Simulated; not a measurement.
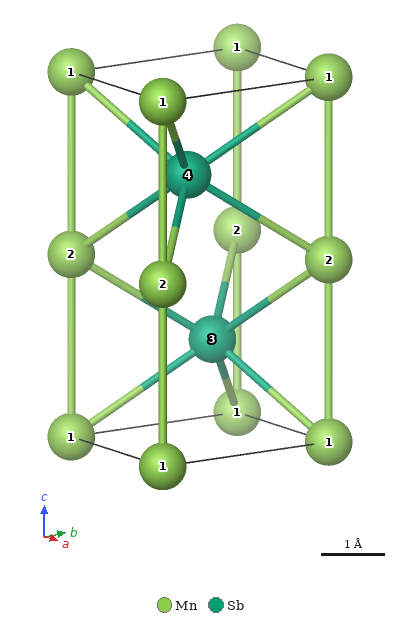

Figure 1. The structure as given in the input (ball-and-stick view of the cell of the calculation, seen slightly off an axis; atoms are numbered from 1 in the order of the input).

Geometry relaxation of MnSb (part 1 of 2)

MnSb (P6₃/mmc, 4 atoms in the cell), computed with DFT r2SCAN, scalar-relativistic, plane waves, PAW, spin-polarised.

The structure derives from an entry of the Crystallography Open Database. Figures and captions count atoms from 1; the log counts them from 0 in places.

Input file:
```yaml
crystal:
  lattice:
    - [4.1946019995, 0.0, 0.0]
    - [-2.0973009998, 3.6326318903, 0.0]
    - [0.0, 0.0, 5.907699936]
  atoms:
    - { symbol: Mn, position: [0.0, 0.0, 0.0], spin: 4.34 }
    - { symbol: Mn, position: [0.0, 0.0, 0.5], spin: 4.34 }
    - { symbol: Sb, position: [0.3333333333, 0.6666666667, 0.25] }
    - { symbol: Sb, position: [0.6666666667, 0.3333333333, 0.75] }
basis:
  ecutwfc: 500
  ecutrho_ratio: 4
kpoints:
  mp_grid: { grid: [12, 12, 8] }
hamiltonian:
  xc: r2scan
scf:
  occupations: { method: gaussian, width: 0.05 }
output:
  forces: true
  stress: true
  eigenvalues: true
  populations: true
magnetization:
  spin_polarized: true
relax:
  f_tol: 0.01
  max_steps: 40
  cell: { stress_tol: 0.1, fix: [volume] }
```

Run on 2 threads of Intel Xeon @ 2.50GHz (Skylake/Cascade Lake), 32 GiB of memory available, shared host.

Run as:
```bash
dft run input.yaml --threads 2 --pin off --max-ram 5120MiB --backend cpu --events-out ev --progress --plain --runs-dir out
```

What the program printed:
```
Engine: dft, x86_64-unknown-linux-gnu
Pseudopotentials: kind: paw
Pseudopotential: Mn, paw, valence charge 15, recommended cutoff 500 eV (meta_gga), Mn.paw
Pseudopotential: Sb, paw, valence charge 15, recommended cutoff 500 eV (meta_gga), Sb.paw
Functional definition: r2SCAN
  parameter k0 = 0.174
  parameter k1 = 0.065
  parameter a1 = 4.9479
  exchange = r2scan_x(k0 = k0, k1 = k1, a1 = a1)
  correlation = r2scan_c
Crystal: 4 atoms, lattice volume = 90.018 Å³
Basis set: ecut = 500 eV, 2307 PW (Γ), exchange–correlation on 128×128×180 points (64 copies of the dense FFT grid, shifted against one another)
Bands: 42, of which v1, the nominal top of the filled ones, is band 30 counted from 1 (29 counted from 0)
Symmetry: 24 space group operations
Space group: P63/mmc (ITA 194), of the structure as read, at distance tolerance 4.5e-5 Å
Magnetic group: BNS 194.263 (UNI 1493), of the structure as read, at distance tolerance 4.5e-5 Å
k-points: 95 of 1152
Non-local potential: Mn, projectors of the file, l = 0: 3, l = 1: 2, l = 2: 3, l = 3: 1
Non-local potential: Sb, projectors of the file, l = 0: 2, l = 1: 2, l = 2: 2, l = 3: 2
PAW form: soft (Blöchl's): semilocal exchange-correlation on the pseudo side does not see the compensation charge
PAW frozen core: Mn, regenerated for the run's functional (the file was generated under x = pbe(κ = 0.804, μ = 0.2195149727645171), c = pbe(β = 0.06672455060314922))
PAW frozen core: Sb, regenerated for the run's functional (the file was generated under x = pbe(κ = 0.804, μ = 0.2195149727645171), c = pbe(β = 0.06672455060314922))
PAW one-centre angular grid: Mn, 590 points (default); XC on 160 Gauss nodes
PAW one-centre angular grid: Sb, 590 points (default); XC on 160 Gauss nodes
Initial density: superposition of atomic densities (chi_scale 0.1, normalization cell)
Starting moments: Σ|m| = 8.68 μB on 2 of 4 sites
Initial wavefunctions: pseudopotential atomic-orbital guess
Functional: x = r2scan, c = r2scan; τ floored in thin density (d = 2e-4 eV/Å³)
iter 1 solved again at ethr=5.35e-4 eV; its pass at ethr=3.10e-3 eV (dr2=3.21e-1 eV) is discarded
SCF iter   1: F=—  HF=-20806.001534 eV  |F-HF|=—  |Δ(HF+E_count)|=         —  Δρ=1.44e-2 (↑1.44e-2 ↓1.44e-2)  dr2=3.49e-1  dr2_τ=6.60e-3  dr2_m=6.71e-2  M=7.882 μB ∫|m|=8.835 μB  β_m=1.00  ethr=5.35e-4  ⟨swp⟩=2.9  Hψ=47221  notcnv=0
Mixer restart at iter 1: flushing history
eigensolver tolerance schedule calibrated: the retry pair's looser diagonalisation under-reported the residual by θ = 0.08 (0.11/decade); ethr = c·dr2/N_el runs at the constant in force after the calibration composes with the one it found (an armed cap, an earlier calibration), c = 8.9e-2
preconditioner: auto → Kerker (q_TF=auto, 2.550 Å⁻¹)  [metal: Δε(μ)=0.014 eV  Ē_g=8.551 eV  σ=0.050 eV  W_gap=0.16  n_scr=22 (ndim 8)  ℏωp=19.2 eV  f_vac=0.000  D(μ)=1.76/eV (n_scr^D=8)]
spin=Collinear: Kerker preconditioning applied to the charge; magnetization (m = ρ↑ − ρ↓) channel mixes plain (no charge-response kernel on spin).
SCF iter   2: F=—  HF=-20806.596119 eV  |F-HF|=—  |Δ(HF+E_count)|=   5.95e-1  Δρ=9.85e-3 (↑8.86e-3 ↓9.85e-3)  dr2=2.66e-1  dr2_τ=2.40e-3  dr2_m=2.94e-3  M=7.747 μB ∫|m|=8.987 μB  β_m=1.00  ethr=5.17e-4  ⟨swp⟩=3.1  Hψ=14805  notcnv=0  defer=363  κ⁻¹=1.0e0(r=1)
SCF iter   3: F=—  HF=-20806.931652 eV  |F-HF|=—  |Δ(HF+E_count)|=         —  Δρ=9.49e-3 (↑5.79e-3 ↓9.49e-3)  dr2=2.45e-1  dr2_τ=1.20e-3  dr2_m=7.49e-3  M=7.601 μB ∫|m|=8.953 μB  β_m=1.00  ethr=3.94e-4  ⟨swp⟩=2.3  Hψ=11888  notcnv=0  defer=714
Mixer restart at iter 3: flushing history
SCF iter   4: F=—  HF=-20807.051386 eV  |F-HF|=—  |Δ(HF+E_count)|=   1.20e-1  Δρ=6.15e-3 (↑5.01e-3 ↓6.15e-3)  dr2=1.62e-1  dr2_τ=5.77e-4  dr2_m=7.70e-4  M=7.597 μB ∫|m|=8.906 μB  β_m=1.00  ethr=3.62e-4  ⟨swp⟩=2.0  Hψ=9659  notcnv=0  defer=711  κ⁻¹=1.0e0(r=1)
SCF iter   5: F=—  HF=-20807.163087 eV  |F-HF|=—  |Δ(HF+E_count)|=   1.12e-1  Δρ=2.30e-3 (↑2.16e-3 ↓2.30e-3)  dr2=2.65e-2  dr2_τ=1.91e-4  dr2_m=3.15e-4  M=7.599 μB ∫|m|=8.821 μB  β_m=1.00  ethr=2.40e-4  ⟨swp⟩=2.7  Hψ=12063  notcnv=0  defer=711  κ⁻¹=2.0e-2(r=2)
SCF iter   6: F=—  HF=-20807.151908 eV  |F-HF|=—  |Δ(HF+E_count)|=   1.12e-2  Δρ=1.87e-3 (↑1.37e-3 ↓1.87e-3)  dr2=8.57e-3  dr2_τ=1.39e-4  dr2_m=1.32e-4  M=7.614 μB ∫|m|=8.834 μB  β_m=1.00  ethr=3.93e-5  ⟨swp⟩=2.1  Hψ=11345  notcnv=0  defer=726  κ⁻¹=7.4e-3(r=3)
SCF iter   7: F=—  HF=-20807.165108 eV  |F-HF|=—  |Δ(HF+E_count)|=   1.32e-2  Δρ=8.82e-4 (↑8.82e-4 ↓6.70e-4)  dr2=2.59e-3  dr2_τ=1.30e-5  dr2_m=2.59e-5  M=7.636 μB ∫|m|=8.881 μB  β_m=1.00  ethr=1.27e-5  ⟨swp⟩=2.0  Hψ=15067  notcnv=0  defer=726  κ⁻¹=1.3e-3(r=4)
SCF iter   8: F=—  HF=-20807.167436 eV  |F-HF|=—  |Δ(HF+E_count)|=   2.33e-3  Δρ=5.65e-4 (↑5.65e-4 ↓5.23e-4)  dr2=1.42e-3  dr2_τ=7.14e-6  dr2_m=7.84e-6  M=7.641 μB ∫|m|=8.891 μB  β_m=1.00  ethr=3.83e-6  ⟨swp⟩=2.0  Hψ=11014  notcnv=0  defer=726  κ⁻¹=4.2e-4(r=5)
SCF iter   9: F=—  HF=-20807.166830 eV  |F-HF|=—  |Δ(HF+E_count)|=   6.06e-4  Δρ=4.30e-4 (↑4.30e-4 ↓2.89e-4)  dr2=2.93e-4  dr2_τ=4.30e-6  dr2_m=8.33e-6  M=7.647 μB ∫|m|=8.892 μB  β_m=1.00  ethr=2.11e-6  ⟨swp⟩=2.0  Hψ=14695  notcnv=0  defer=726  κ⁻¹=1.5e-4(r=6)
SCF iter  10: F=—  HF=-20807.167752 eV  |F-HF|=—  |Δ(HF+E_count)|=   9.23e-4  Δρ=2.42e-4 (↑2.42e-4 ↓1.77e-4)  dr2=1.26e-4  dr2_τ=1.09e-6  dr2_m=1.94e-6  M=7.646 μB ∫|m|=8.885 μB  β_m=1.00  ethr=4.34e-7  ⟨swp⟩=2.0  Hψ=14494  notcnv=0  defer=726  κ⁻¹=5.2e-5(r=7)
SCF iter  11: F=—  HF=-20807.167851 eV  |F-HF|=—  |Δ(HF+E_count)|=   9.84e-5  Δρ=1.38e-4 (↑1.38e-4 ↓1.07e-4)  dr2=4.66e-5  dr2_τ=3.64e-7  dr2_m=4.79e-7  M=7.645 μB ∫|m|=8.884 μB  β_m=1.00  ethr=1.86e-7  ⟨swp⟩=1.6  Hψ=8962  notcnv=0  defer=726  κ⁻¹=3.1e-5(r=8)
SCF iter  12: F=—  HF=-20807.167910 eV  |F-HF|=—  |Δ(HF+E_count)|=   5.97e-5  Δρ=3.62e-5 (↑3.62e-5 ↓2.68e-5)  dr2=3.03e-6  dr2_τ=2.09e-8  dr2_m=6.28e-8  M=7.643 μB ∫|m|=8.884 μB  β_m=1.00  ethr=6.90e-8  ⟨swp⟩=2.1  Hψ=13574  notcnv=0  defer=726  κ⁻¹=4.6e-6(r=8)
SCF iter  13: F=—  HF=-20807.167921 eV  |F-HF|=—  |Δ(HF+E_count)|=   1.03e-5  Δρ=1.71e-5 (↑1.50e-5 ↓1.71e-5)  dr2=8.74e-7  dr2_τ=4.48e-9  dr2_m=4.31e-9  M=7.643 μB ∫|m|=8.884 μB  β_m=1.00  ethr=4.49e-9  ⟨swp⟩=2.0  Hψ=13668  notcnv=0  defer=726  κ⁻¹=6.7e-6(r=8)
SCF iter  14: F=—  HF=-20807.167925 eV  |F-HF|=—  |Δ(HF+E_count)|=   4.11e-6  Δρ=1.23e-5 (↑7.05e-6 ↓1.23e-5)  dr2=2.79e-7  dr2_τ=1.51e-9  dr2_m=1.77e-8  M=7.642 μB ∫|m|=8.883 μB  β_m=1.00  ethr=1.29e-9  ⟨swp⟩=2.0  Hψ=13681  notcnv=0  defer=726  κ⁻¹=2.2e-6(r=8)
SCF iter  15: F=—  HF=-20807.167925 eV  |F-HF|=—  |Δ(HF+E_count)|=   6.20e-7  Δρ=7.67e-6 (↑4.89e-6 ↓7.67e-6)  dr2=1.15e-7  dr2_τ=1.40e-9  dr2_m=3.68e-9  M=7.642 μB ∫|m|=8.883 μB  β_m=1.00  ethr=4.13e-10  ⟨swp⟩=2.0  Hψ=13690  notcnv=0  defer=726  κ⁻¹=3.3e-5(r=8)
SCF iter  16: F=—  HF=-20807.167926 eV  |F-HF|=—  |Δ(HF+E_count)|=   1.61e-7  Δρ=2.77e-6 (↑2.77e-6 ↓2.64e-6)  dr2=9.19e-9  dr2_τ=1.80e-10  dr2_m=8.58e-10  M=7.642 μB ∫|m|=8.883 μB  β_m=1.00  ethr=1.70e-10  ⟨swp⟩=2.0  Hψ=13668  notcnv=0  defer=726  κ⁻¹=6.6e-6(r=8)
SCF iter  17: F=—  HF=-20807.167926 eV  |F-HF|=—  |Δ(HF+E_count)|=   6.42e-8  Δρ=1.39e-6 (↑1.39e-6 ↓1.29e-6)  dr2=1.69e-9  dr2_τ=4.98e-11  dr2_m=2.14e-10  M=7.642 μB ∫|m|=8.883 μB  β_m=1.00  ethr=1.36e-11  ⟨swp⟩=2.0  Hψ=13671  notcnv=0  defer=726  κ⁻¹=3.3e-6(r=8)
SCF iter  18: F=—  HF=-20807.167926 eV  |F-HF|=—  |Δ(HF+E_count)|=  5.97e-10  Δρ=9.86e-7 (↑8.30e-7 ↓9.86e-7)  dr2=1.06e-9  dr2_τ=2.27e-11  dr2_m=9.67e-11  M=7.642 μB ∫|m|=8.883 μB  β_m=1.00  ethr=2.51e-12  ⟨swp⟩=2.0  Hψ=13670  notcnv=0  defer=726  κ⁻¹=2.5e-6(r=8)
SCF iter  19: F=-20807.167926 eV  HF=-20807.167926 eV  |F-HF|=4.90e-9  |Δ(HF+E_count)|=   3.01e-8  Δρ=1.59e-6 (↑9.56e-7 ↓1.59e-6)  dr2=6.37e-9  dr2_τ=2.56e-11  dr2_m=1.15e-10  M=7.642 μB ∫|m|=8.883 μB  ethr=1.57e-12  ⟨swp⟩=7.6  Hψ=33855  notcnv=0
SCF 1 converged in 19 iterations: F = -20807.167926 eV  dr2 = 6.37e-9
  greatest PAW one-centre occupation: 1.004 electrons in one spin orbital (limit 2), on the Mn atom at site 1 (counted from 0), in its partial waves of l = 1
relax step   1: F+E_penalty+E_count = -20807.16792554 eV  Δ(F+E_penalty+E_count) = +0.000e0 eV  max|allowed force component| = 5.782e-17 eV/Å  Δτ_max = 0.0000 Å  P = -1.959 GPa  Ω = 90.018 Å³  fix = [volume]  reactions: volume -1.959 GPa  (19 SCF iters, dr2 threshold 1.00e-7 eV, accepted)
Initial density: handed on by an earlier stage of this run
Starting moments: Σ|m| = 8.68 μB on 2 of 4 sites; this step starts from the density that it was given
Initial wavefunctions: those handed on with the density
iter 1 solved again at ethr=9.11e-8 eV; its pass at ethr=3.10e-3 eV (dr2=5.47e-5 eV) is discarded
SCF iter   1: F=—  HF=-20807.167544 eV  |F-HF|=—  |Δ(HF+E_count)|=         —  Δρ=2.81e-4 (↑2.74e-4 ↓2.81e-4)  dr2=6.52e-5  dr2_τ=1.58e-4  dr2_m=4.72e-5  M=7.651 μB ∫|m|=8.888 μB  β_m=1.00  ethr=9.11e-8  ⟨swp⟩=3.0  Hψ=41982  notcnv=0
preconditioner: auto → none  [metal: Δε(μ)=0.002 eV  Ē_g=8.529 eV  σ=0.050 eV  W_gap=0.02  n_scr=8 (ndim 8)  ℏωp=19.2 eV  f_vac=0.007  D(μ)=1.51/eV (n_scr^D=8)]
SCF iter   2: F=—  HF=-20807.168252 eV  |F-HF|=—  |Δ(HF+E_count)|=   7.08e-4  Δρ=9.13e-5 (↑7.68e-5 ↓9.13e-5)  dr2=1.22e-5  dr2_τ=1.63e-7  dr2_m=1.23e-6  M=7.651 μB ∫|m|=8.888 μB  β_m=1.00  ethr=9.11e-8  ⟨swp⟩=2.1  Hψ=13697  notcnv=0  κ⁻¹=1.0e0(r=1)
SCF iter   3: F=—  HF=-20807.168269 eV  |F-HF|=—  |Δ(HF+E_count)|=   1.71e-5  Δρ=5.71e-5 (↑5.26e-5 ↓5.71e-5)  dr2=5.93e-6  dr2_τ=2.72e-8  dr2_m=1.16e-7  M=7.652 μB ∫|m|=8.888 μB  β_m=1.00  ethr=2.03e-8  ⟨swp⟩=2.2  Hψ=10663  notcnv=0  κ⁻¹=1.1e-2(r=2)
SCF iter   4: F=—  HF=-20807.168280 eV  |F-HF|=—  |Δ(HF+E_count)|=   1.11e-5  Δρ=2.51e-5 (↑2.51e-5 ↓2.50e-5)  dr2=1.06e-6  dr2_τ=6.16e-9  dr2_m=5.04e-8  M=7.652 μB ∫|m|=8.889 μB  β_m=1.00  ethr=9.88e-9  ⟨swp⟩=2.0  Hψ=10246  notcnv=0  κ⁻¹=2.5e-3(r=3)
SCF iter   5: F=—  HF=-20807.168284 eV  |F-HF|=—  |Δ(HF+E_count)|=   3.92e-6  Δρ=7.86e-6 (↑7.35e-6 ↓7.86e-6)  dr2=1.12e-7  dr2_τ=3.72e-10  dr2_m=6.56e-9  M=7.653 μB ∫|m|=8.889 μB  β_m=1.00  ethr=1.76e-9  ⟨swp⟩=2.0  Hψ=13670  notcnv=0  κ⁻¹=1.0e-4(r=4)
SCF iter   6: F=—  HF=-20807.168285 eV  |F-HF|=—  |Δ(HF+E_count)|=   6.40e-7  Δρ=4.63e-6 (↑2.50e-6 ↓4.63e-6)  dr2=2.57e-8  dr2_τ=1.31e-10  dr2_m=4.04e-9  M=7.653 μB ∫|m|=8.889 μB  β_m=1.00  ethr=1.87e-10  ⟨swp⟩=2.0  Hψ=13672  notcnv=0  κ⁻¹=2.1e-5(r=5)
SCF iter   7: F=—  HF=-20807.168285 eV  |F-HF|=—  |Δ(HF+E_count)|=   1.85e-7  Δρ=2.35e-6 (↑1.51e-6 ↓2.35e-6)  dr2=8.85e-9  dr2_τ=3.96e-11  dr2_m=9.85e-10  M=7.653 μB ∫|m|=8.889 μB  β_m=1.00  ethr=4.28e-11  ⟨swp⟩=2.0  Hψ=13681  notcnv=0  κ⁻¹=6.2e-6(r=6)
SCF iter   8: F=—  HF=-20807.168285 eV  |F-HF|=—  |Δ(HF+E_count)|=   7.47e-8  Δρ=1.10e-6 (↑7.98e-7 ↓1.10e-6)  dr2=2.90e-9  dr2_τ=1.34e-11  dr2_m=1.42e-10  M=7.653 μB ∫|m|=8.889 μB  β_m=1.00  ethr=1.47e-11  ⟨swp⟩=2.0  Hψ=13143  notcnv=0  κ⁻¹=1.5e-6(r=7)
SCF iter   9: F=-20807.168285 eV  HF=-20807.168285 eV  |F-HF|=1.45e-8  |Δ(HF+E_count)|=   4.44e-8  Δρ=2.69e-6 (↑1.33e-6 ↓2.69e-6)  dr2=1.80e-8  dr2_τ=6.19e-11  dr2_m=4.72e-10  M=7.653 μB ∫|m|=8.889 μB  ethr=4.84e-12  ⟨swp⟩=1.7  Hψ=22838  notcnv=0
SCF 2 converged in 9 iterations: F = -20807.168285 eV  dr2 = 1.80e-8
relax step   2: F+E_penalty+E_count = -20807.16828489 eV  Δ(F+E_penalty+E_count) = -3.594e-4 eV  max|allowed force component| = 7.893e-17 eV/Å  Δτ_max = 0.0000 Å  P = -1.899 GPa  Ω = 90.018 Å³  energy of the carried Pulay correction = +6.084e-6 eV  fix = [volume]  reactions: volume -1.899 GPa  (9 SCF iters, dr2 threshold 1.08e-7 eV, accepted)
Initial wavefunctions: pseudopotential atomic-orbital guess (no wavefunctions were taken with the density)
iter 1 solved again at ethr=1.61e-7 eV; its pass at ethr=3.10e-3 eV (dr2=9.66e-5 eV) is discarded
```

Run time: the r2SCAN fixed-volume relaxation behind this (4 atoms in its input) took 2.6 min of wall time on 2 threads of Intel Xeon Platinum 8259CL (Skylake/Cascade Lake). The machine was shared, and the program was a development build.
